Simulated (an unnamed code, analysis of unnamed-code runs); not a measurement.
# Al2O3 (R-3c): V_O, q = +2

Aim: the structure, spin and electronic states of V_O in Al2O3 (R-3c) with charge +2. The model is a cell of 80 host atoms with 1 O taken out.

Method: plane-wave PAW DFT, PBE; relaxation and single points of a defect supercell at fixed charge in a uniform background, in the unnamed code.

**1. Set-up**

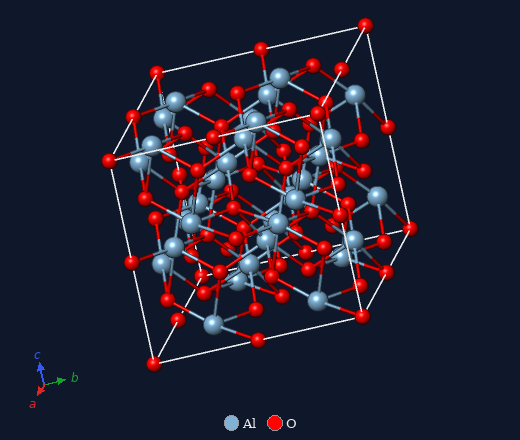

Start, viewed slightly off an axis; aluminium light blue, oxygen red. Bonds to atoms that aren't drawn are left out. Some periodic images of atoms are drawn too.

The cell holds 79 atoms: 32 Al and 47 O. Its edges and angles: a = 10.361 Å, b = 10.361 Å, c = 10.361 Å, α = 55.3°, β = 55.3°, γ = 55.3°. It derives from Al2O3 (space group R-3c). Nearest the centre at fractional (0.625, 0.278, 0.472): Al2 at 1.87 Å, Al41 at 1.87 Å, Al52 at 1.99 Å, Al53 at 1.99 Å, O79 at 2.55 Å, O16 at 2.55 Å, O18 at 2.65 Å, O57 at 2.65 Å. The cell carries charge +2.

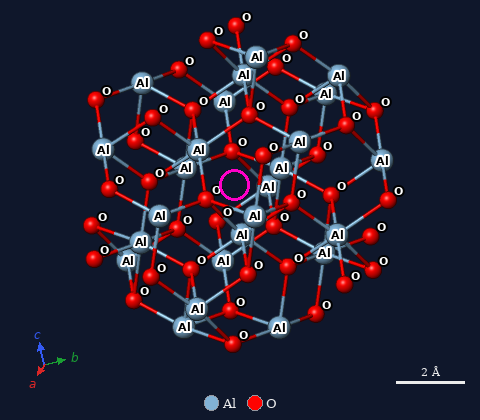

The atoms within 5 Å of the centre. A ring marks the centre wherever it is empty.

As a file:

```xyz
79
Lattice="4.8079 2.7758 8.7484 -4.8079 2.7758 8.7484 0.0000 -5.5517 8.7484" Properties=species:S:1:pos:R:3 pbc="T T T"
Al    0.0000    0.0000    8.5020
Al    0.0000    0.0000   11.1819
Al    0.0000    0.0000    1.9407
Al    0.0000    0.0000    4.6206
O     0.9320   -1.3879    5.4678
O     1.6680    0.1132    7.6549
O    -1.6680   -0.1132    5.4678
O     0.7360    1.5011    5.4678
O    -0.7360   -1.5011    7.6549
O    -0.9320    1.3879    7.6549
Al    0.0000   -2.7758   12.8762
Al    0.0000   -2.7758   15.5562
Al    0.0000   -2.7758    6.3149
Al    0.0000   -2.7758    8.9948
O     0.9320   -4.1637    9.8420
O     1.6680   -2.6626   12.0291
O    -1.6680   -2.8890    9.8420
O     0.7360   -1.2747    9.8420
O    -0.7360   -4.2769   12.0291
O    -0.9320   -1.3879   12.0291
Al   -2.4039    1.3879   12.8762
Al   -2.4039    1.3879   15.5562
Al   -2.4039    1.3879    6.3149
Al   -2.4039    1.3879    8.9948
O    -1.4719    0.0000    9.8420
O    -0.7360    1.5011   12.0291
O    -4.0719    1.2747    9.8420
O    -1.6680    2.8890    9.8420
O    -3.1399   -0.1132   12.0291
O    -3.3360    2.7758   12.0291
Al   -2.4039   -1.3879   17.2504
Al   -2.4039   -1.3879   19.9304
Al   -2.4039   -1.3879   10.6891
Al   -2.4039   -1.3879   13.3691
O    -1.4719   -2.7758   14.2162
O    -0.7360   -1.2747   16.4033
O    -4.0719   -1.5011   14.2162
O    -1.6680    0.1132   14.2162
O    -3.1399   -2.8890   16.4033
O    -3.3360    0.0000   16.4033
Al    2.4039    1.3879   12.8762
Al    2.4039    1.3879   15.5562
Al    2.4039    1.3879    6.3149
Al    2.4039    1.3879    8.9948
O     3.3360    0.0000    9.8420
O     4.0719    1.5011   12.0291
O     0.7360    1.2747    9.8420
O     3.1399    2.8890    9.8420
O     1.4719    2.7758   12.0291
Al    2.4039   -1.3879   17.2504
Al    2.4039   -1.3879   19.9304
Al    2.4039   -1.3879   10.6891
Al    2.4039   -1.3879   13.3691
O     3.3360   -2.7758   14.2162
O     4.0719   -1.2747   16.4033
O     0.7360   -1.5011   14.2162
O     3.1399    0.1132   14.2162
O     1.6680   -2.8890   16.4033
O     1.4719    0.0000   16.4033
Al    0.0000    2.7758   17.2504
Al    0.0000    2.7758   19.9304
Al    0.0000    2.7758   10.6891
Al    0.0000    2.7758   13.3691
O     0.9320    1.3879   14.2162
O     1.6680    2.8890   16.4033
O    -1.6680    2.6626   14.2162
O     0.7360    4.2769   14.2162
O    -0.7360    1.2747   16.4033
O    -0.9320    4.1637   16.4033
Al    0.0000    0.0000   21.6246
Al    0.0000    0.0000   24.3046
Al    0.0000    0.0000   15.0633
Al    0.0000    0.0000   17.7433
O     0.9320   -1.3879   18.5904
O     1.6680    0.1132   20.7775
O    -1.6680   -0.1132   18.5904
O     0.7360    1.5011   18.5904
O    -0.7360   -1.5011   20.7775
O    -0.9320    1.3879   20.7775
```

Known beforehand: the electronic dielectric constant, (3.29, 3.29, 3.26), and the static one, (9.66, 9.66, 11.75), from a response run on this crystal (DFPT, PBEsol) at that run's own cell.

The cell's shortest repeat is 9.6 Å.

**2. Relaxation, PBE**

Random displacements of about 0.05 Å break the site symmetry at the start, so that the relaxation can reach a distorted minimum if there is one. Forces are taken at the zone centre alone. The cell holds 2 electrons fewer than the neutral one, with a uniform background that keeps it neutral on the whole.

File qp2.relax_smeared/input.yaml:

```yaml
crystal:
  lattice:
    - [2.40394176, 1.38791642, 4.3742071]
    - [-2.40394176, 1.38791642, 4.3742071]
    - [0.0, -2.77583285, 4.3742071]
  atoms:
    - { symbol: Al, position: [0.64788771, 0.64788771, 0.64788771] }
    - { symbol: Al, position: [0.85211229, 0.85211229, 0.85211229] }
    - { symbol: Al, position: [0.14788771, 0.14788771, 0.14788771] }
    - { symbol: Al, position: [0.35211229, 0.35211229, 0.35211229] }
    - { symbol: O, position: [0.44385086, 0.05614914, 0.75] }
    - { symbol: O, position: [0.94385086, 0.25, 0.55614914] }
    - { symbol: O, position: [0.05614914, 0.75, 0.44385086] }
    - { symbol: O, position: [0.75, 0.44385086, 0.05614914] }
    - { symbol: O, position: [0.25, 0.55614914, 0.94385086] }
    - { symbol: O, position: [0.55614914, 0.94385086, 0.25] }
  supercell: [2, 2, 2]
  defects: [{ vacancy: 48 }]
total_charge: 2
basis:
  ecutwfc: 420
  xc_grid: 2
hamiltonian:
  xc: pbe
  pseudopotentials: { kind: paw, paw: { folder: soft_1 } }
kpoints:
  mp_grid: { grid: [1, 1, 1] }
scf:
  occupations: { method: fermi_dirac, width: 0.01 }
  max_iter: 60
output:
  forces: true
  charged_corrections: { epsilon: [3.29, 3.29, 3.26], static_epsilon: [9.66, 9.66, 11.75] }
relax:
  f_tol: 0.01
  max_steps: 80
  random_displacement: { amplitude: 0.05, seed: 6127 }
checkpoint:
  write: "../qp2.relax_smeared.run"
  compress: false
  write_wavefunctions: true
  write_every: 100000
```

Command:

```console
> dft run input.yaml --threads 4 --pin off --max-ram 11304MiB --backend cpu --events-out ev --progress --plain --runs-dir out
```

Numbers of over 12 decimals in the logs are rounded to 6 here.

The log of the run:

```text
[... repeated set-up lines and file paths are left out, and long positions are rounded to six places ...]
Engine: dft, aarch64-unknown-linux-gnu
Pseudopotentials: kind: paw
Pseudopotential: Al, paw, valence charge 3, recommended cutoff 420 eV (normal), soft_1/Al.paw
Pseudopotential: O, paw, valence charge 6, recommended cutoff 420 eV (normal), soft_1/O.paw
Functional definition: PBE
  parameter kappa = 0.804
  parameter beta = 0.066725
  exchange = pbe_x(kappa = kappa, mu = beta*pi^2/3)
  correlation = pbe_c(beta = beta)
Crystal: 79 atoms, lattice volume = 700.532 Å³
Basis set: ecut = 420 eV, 13721 PW (Γ), exchange–correlation on 144×144×144 points (8 copies of the dense FFT grid, shifted against one another)
Bands: 267, of which v1, the nominal top of the filled ones, is band 188 counted from 1 (187 counted from 0)
Symmetry: 1 space group operations
k-points: 1
Non-local potential: Al, projectors of the file, l = 0: 2, l = 1: 2, l = 2: 1
Non-local potential: O, projectors of the file, l = 0: 2, l = 1: 2, l = 2: 1
PAW form: soft (Blöchl's): semilocal exchange-correlation on the pseudo side does not see the compensation charge
PAW one-centre angular grid: Al, 110 points (default); XC on 64 Gauss nodes
PAW one-centre angular grid: O, 110 points (default); XC on 64 Gauss nodes
Initial density: superposition of atomic densities (chi_scale 0.1, normalization cell, long waves kept (reshape's long-wave potential 0.18 eV rms))
Initial wavefunctions: pseudopotential atomic-orbital guess
Functional: x = pbe(κ = 0.804, μ = 0.219515), c = pbe(β = 0.066725)
SCF iter   1: F=—  HF=-44036.915596 eV  |F-HF|=—  |Δ(HF+E_count)|=         —  Δρ=1.39e-1  dr2=1.32e2  ethr=3.10e-3  ⟨swp⟩=6.0  Hψ=1135  notcnv=0  defer=39
preconditioner: auto → Resta (q_TF=auto, 2.460 Å⁻¹)  ε∞=3.3  [insulator: Δε(μ)=3.583 eV  Ē_g=17.979 eV  σ=0.010 eV  W_gap=1.00  n_scr=174 (ndim 8)  ℏωp=27.2 eV  f_vac=0.000  D(μ)=0.00/eV (n_scr^D=0)  ε∞_Penn≈3.3]
SCF iter   2: F=—  HF=-44001.893566 eV  |F-HF|=—  |Δ(HF+E_count)|=    3.50e1  Δρ=4.46e-2  dr2=7.08e0  ethr=3.10e-3  ⟨swp⟩=3.0  Hψ=506  notcnv=0  defer=74
SCF iter   3: F=—  HF=-44000.906493 eV  |F-HF|=—  |Δ(HF+E_count)|=   9.87e-1  Δρ=2.34e-2  dr2=2.07e0  ethr=1.88e-3  ⟨swp⟩=2.0  Hψ=313  notcnv=0  defer=74
SCF iter   4: F=—  HF=-44000.826657 eV  |F-HF|=—  |Δ(HF+E_count)|=   7.98e-2  Δρ=1.90e-3  dr2=2.82e-2  ethr=5.51e-4  ⟨swp⟩=3.0  Hψ=378  notcnv=0  defer=74
SCF iter   5: F=—  HF=-44000.836874 eV  |F-HF|=—  |Δ(HF+E_count)|=   1.02e-2  Δρ=8.14e-4  dr2=6.35e-3  ethr=7.50e-6  ⟨swp⟩=3.0  Hψ=457  notcnv=0  defer=74
SCF iter   6: F=—  HF=-44000.836126 eV  |F-HF|=—  |Δ(HF+E_count)|=   7.47e-4  Δρ=2.11e-4  dr2=3.21e-4  ethr=1.69e-6  ⟨swp⟩=3.0  Hψ=339  notcnv=0  defer=74
SCF iter   7: F=—  HF=-44000.836930 eV  |F-HF|=—  |Δ(HF+E_count)|=   8.04e-4  Δρ=6.55e-5  dr2=2.80e-5  ethr=8.54e-8  ⟨swp⟩=2.0  Hψ=378  notcnv=0  defer=74
SCF iter   8: F=—  HF=-44000.836940 eV  |F-HF|=—  |Δ(HF+E_count)|=   9.92e-6  Δρ=1.92e-5  dr2=2.60e-6  ethr=6.65e-10  ⟨swp⟩=4.0  Hψ=788  notcnv=0
SCF iter   9: F=-44000.836940 eV  HF=-44000.836940 eV  |F-HF|=4.57e-8  |Δ(HF+E_count)|=   1.19e-7  Δρ=4.45e-6  dr2=1.23e-7  ethr=6.65e-10  ⟨swp⟩=3.0  Hψ=647  notcnv=0
SCF 1 converged in 9 iterations: F = -44000.836940 eV  dr2 = 1.23e-7
  greatest PAW one-centre occupation: 0.860 electrons in one spin orbital (limit 2), on the O atom at site 78 (counted from 0), in its partial waves of l = 0
relax step   1: F+E_penalty+E_count = -44000.83694043 eV  Δ(F+E_penalty+E_count) = +0.000e0 eV  max|allowed force component| = 3.732e0 eV/Å  Δτ_max = 0.0000 Å  (9 SCF iters, dr2 threshold 2.50e-6 eV, accepted)
[... the SCF cycles and remarks between the steps are left out from here to the last step ...]
relax step   2: F+E_penalty+E_count = -44004.22447390 eV  Δ(F+E_penalty+E_count) = -3.388e0 eV  max|allowed force component| = 1.686e0 eV/Å  Δτ_max = 0.1867 Å  (6 SCF iters, dr2 threshold 1.00e-4 eV, accepted)
relax step   3: F+E_penalty+E_count = -44005.48838699 eV  Δ(F+E_penalty+E_count) = -1.264e0 eV  max|allowed force component| = 6.475e-1 eV/Å  Δτ_max = 0.1892 Å  (6 SCF iters, dr2 threshold 1.00e-4 eV, accepted)
relax step   4: F+E_penalty+E_count = -44005.55923305 eV  Δ(F+E_penalty+E_count) = -7.085e-2 eV  max|allowed force component| = 8.596e-2 eV/Å  Δτ_max = 0.0514 Å  (5 SCF iters, dr2 threshold 6.19e-5 eV, accepted)
relax step   5: F+E_penalty+E_count = -44005.56183747 eV  Δ(F+E_penalty+E_count) = -2.604e-3 eV  max|allowed force component| = 8.692e-3 eV/Å  Δτ_max = 0.0083 Å  (5 SCF iters, dr2 threshold 4.62e-7 eV, accepted)
iter 1 solved again at ethr=8.01e-11 eV; its pass at ethr=3.10e-3 eV (dr2=3.01e-7 eV) is discarded
SCF iter   1: F=—  HF=-44005.561849 eV  |F-HF|=—  |Δ(HF+E_count)|=         —  Δρ=7.42e-6  dr2=2.99e-7  ethr=8.01e-11  ⟨swp⟩=1.0  Hψ=745  notcnv=0  defer=73
SCF iter   2: F=-44005.561838 eV  HF=-44005.561838 eV  |F-HF|=2.14e-8  |Δ(HF+E_count)|=   1.12e-5  Δρ=2.34e-6  dr2=4.88e-8  ethr=2.66e-11  ⟨swp⟩=2.0  Hψ=840  notcnv=0
SCF 6 converged in 2 iterations: F = -44005.561838 eV  dr2 = 4.88e-8
relax step   6: F+E_penalty+E_count = -44005.56183760 eV  Δ(F+E_penalty+E_count) = -1.277e-7 eV  max|allowed force component| = 8.675e-3 eV/Å  Δτ_max = 0.0000 Å  (2 SCF iters, accepted)
NSCF: frozen V_eff on 1 k-points
the band table was solved once a step of the walk had ended and its energy, with any forces and stress, was formed, with the checks that follow a solve (1252 applications of the Hamiltonian). They found nothing against the state; [...]
SCF converged after 2 iterations
Free energy (F): -44005.561838 eV
Harris-Foulkes:  -44005.561838 eV  (|F-HF|=2.14e-8)
Internal energy: -44005.561838 eV  (E = F + TS)
E sigma→0 (E₀):  -44005.561838 eV
Fermi energy:    9.093673 eV
--- Per-component energies (eV) ---
  E_band       = 360.923929
  E_kinetic    = 8890.146772
  E_local      = -16066.287779  (includes V_loc(G=0)·N_el)
  E_nonlocal   = 2745.173427
  E_hartree    = 6142.225616
  E_xc         = -4634.383822
  E_vxc        = -5315.549858  (∫ρ·V_xc dr)
  E_paw        = -22691.017117  (= ΣΔE_a)
  E_vpaw       = -2177.050792  (= ΣTr[D̂ρ^β])
  E_aug_tail   = 0.037106  (compensation charges beyond the density's cutoff)
  E_ewald      = -18391.456041
  E_smearing   = -0.000000  (= −TS)
  E_closure    = -0.000000  (closes the sum)
  E_deformation_potential = 35.997278  (in the stress; not in F)
  Σ components = -44005.561838   (vs F -44005.561838, Δ=0.00e0)
--- Forces (eV/Å), atoms counted from 1 ---
  atom   1  Al     0.00242524    -0.00270629     0.00867537
  atom   2  Al    -0.00085398     0.00124050     0.00831179
  [... 13 atoms left out ...]
  atom  16  O     -0.00139818    -0.00093982     0.00109844
  [... 1 atom left out ...]
  atom  18  O     -0.00542948     0.00189598    -0.00304324
  [... 22 atoms left out ...]
  atom  41  Al    -0.00053743     0.00197775    -0.00712097
  [... 5 atoms left out ...]
  atom  47  O     -0.00239670    -0.00016525    -0.00552487
  [... 4 atoms left out ...]
  atom  52  Al    -0.00073003     0.00110300     0.00156707
  atom  53  Al     0.00049066     0.00041182    -0.00191360
  [... 3 atoms left out ...]
  atom  57  O      0.00082533     0.00499405     0.00189091
  [... 6 atoms left out ...]
  atom  64  O      0.00132317     0.00216964     0.00473992
  [... 14 atoms left out ...]
  atom  79  O      0.00035181     0.00083694    -0.00101934
  max |Σ_I F_I| component: 7.75e-5 eV/Å
--- Charged-cell corrections in eV (Makov–Payne, q = +2.000 e, ε = [9.660, 9.660, 11.750]) ---
  F (periodic)     = -44005.561838  (uncorrected; the corrections below are reported, never added to it)
  E_corr1          = +0.908256  (monopole, q²α_M/2ε̄L, of the cell on which ε is isotropic)
  F Makov-Payne    = -44004.653581  (F + E_corr1; no measured alignment; for a localised charge, not one spread in a band: unchecked)
  no potential alignment in this run, which stands beside a crystal: run the host's input off dft write-host-input, and read the two finished runs by dft place-levels (neither reads a slab, a wire or a sheet, whose cell leaves a vacuum)
--- Band table (eV) ---
  k-point 0: bands = ["-11.7285", "-10.9062", "-10.8382", "-10.7508", [... 259 left out ...] "20.0090", "20.0966", "20.1036", "20.1663"]
--- Relaxed structure (6 steps of the walk, 6 accepted, 0 SCFs on fresh bases) ---
  F+E_penalty+E_count = -44005.56183760 eV   max|allowed force component| = 8.675e-3 eV/Å
  atoms:
    - { symbol: Al, position: [0.320818, 0.321386, 0.321197] }
    - { symbol: Al, position: [0.393846, 0.447658, 0.418151] }
    [... 13 atoms left out ...]
    - { symbol: O, position: [0.477929, 0.130107, 0.765079] }
    [... 1 atom left out ...]
    - { symbol: O, position: [0.378240, 0.225901, 0.527217] }
    [... 22 atoms left out ...]
    - { symbol: Al, position: [0.854898, 0.332395, 0.302896] }
    [... 5 atoms left out ...]
    - { symbol: O, position: [0.526218, 0.376517, 0.228759] }
    [... 4 atoms left out ...]
    - { symbol: Al, position: [0.565969, 0.056013, 0.585339] }
    - { symbol: Al, position: [0.682778, 0.165226, 0.694540] }
    [... 3 atoms left out ...]
    - { symbol: O, position: [0.870512, 0.223341, 0.524650] }
    [... 6 atoms left out ...]
    - { symbol: O, position: [0.722534, 0.521793, 0.374038] }
    [... 14 atoms left out ...]
    - { symbol: O, position: [0.770844, 0.985453, 0.620456] }
```

Run time: 21 s. Hardware: 4 threads of Arm Neoverse V2, shared host; peak memory 0.94 GiB.

Relaxation path:

| step | energy less that of the first step (eV) | largest force component (eV/Å) |
| --- | --- | --- |
| 1 | 0.0000 | 3.7324 |
| 2 | -3.3875 | 1.6856 |
| 3 | -4.6514 | 0.6475 |
| 4 | -4.7223 | 0.0860 |
| 5 | -4.7249 | 0.0087 |
| 6 | -4.7249 | 0.0087 |

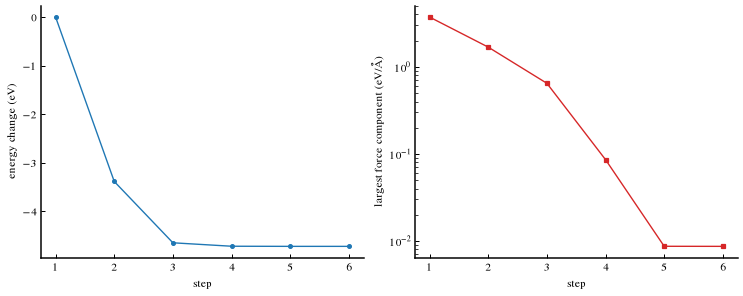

Energy and largest force along the relaxation.

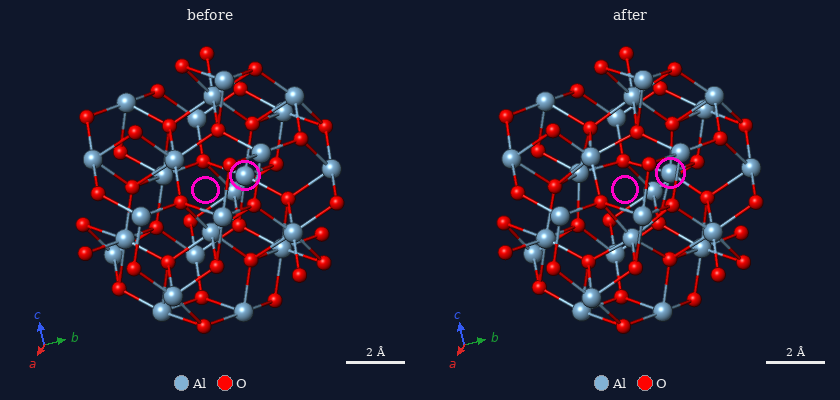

Before and after: the atoms that start within 5 Å of the centre. Al2, which moves most, is ringed if it is among them. A ring with no atom in it marks the empty centre.

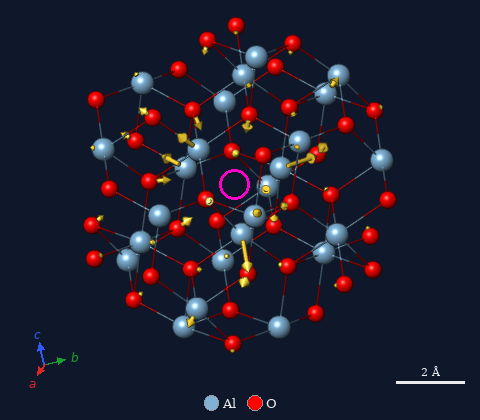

Displacements in the relaxation from the typed sites near the centre, exaggerated, the mean shift taken out; the longest in the cell stands for 0.30 Å. A ring marks the centre wherever it is empty.

The atoms that moved most (Å, from the sites as typed, ahead of the random displacement, the mean shift of all atoms taken out):

| atom | dx | dy | dz | length |
| --- | --- | --- | --- | --- |
| Al2 | -0.254 | 0.017 | -0.161 | 0.302 |
| Al41 | 0.112 | 0.229 | 0.161 | 0.302 |
| Al52 | 0.052 | -0.133 | -0.126 | 0.190 |
| Al53 | 0.089 | -0.111 | 0.126 | 0.190 |
| O25 | -0.085 | -0.038 | -0.066 | 0.114 |
| O7 | 0.075 | 0.055 | 0.066 | 0.114 |
| O45 | -0.077 | -0.006 | 0.075 | 0.108 |
| O56 | 0.043 | 0.063 | -0.075 | 0.107 |

The largest force component ends at 0.0087 eV/Å, within the tolerance of 0.01 eV/Å. The energy fell by 4.72 eV, counted from the randomly displaced start.

The atoms nearest to the centre after the run:

| atom | distance (Å) |
| --- | --- |
| Al41 | 2.171 |
| Al2 | 2.179 |
| Al53 | 2.179 |
| Al52 | 2.180 |
| O79 | 2.442 |
| O16 | 2.447 |
| O57 | 2.584 |
| O18 | 2.590 |
| O45 | 2.644 |
| O56 | 2.649 |

[end of part 1 of 2]

[Logs are printed without paths, hosts, clocks, repeated set-up lines and the standing remarks that a program may print on its own settings, such as how far it seeks lower states.]

[Hosts, paths, dates, database ids (printed as entryN), source tags and the programs' standing remarks are cut or masked in the printed files.]

[A defect's name tells the site on which it was built; relaxed atoms can leave that site.]

[For some hosts the program warned that the k-mesh of the response run may be too coarse for force constants and the static dielectric constant; such warnings are not shown here.]
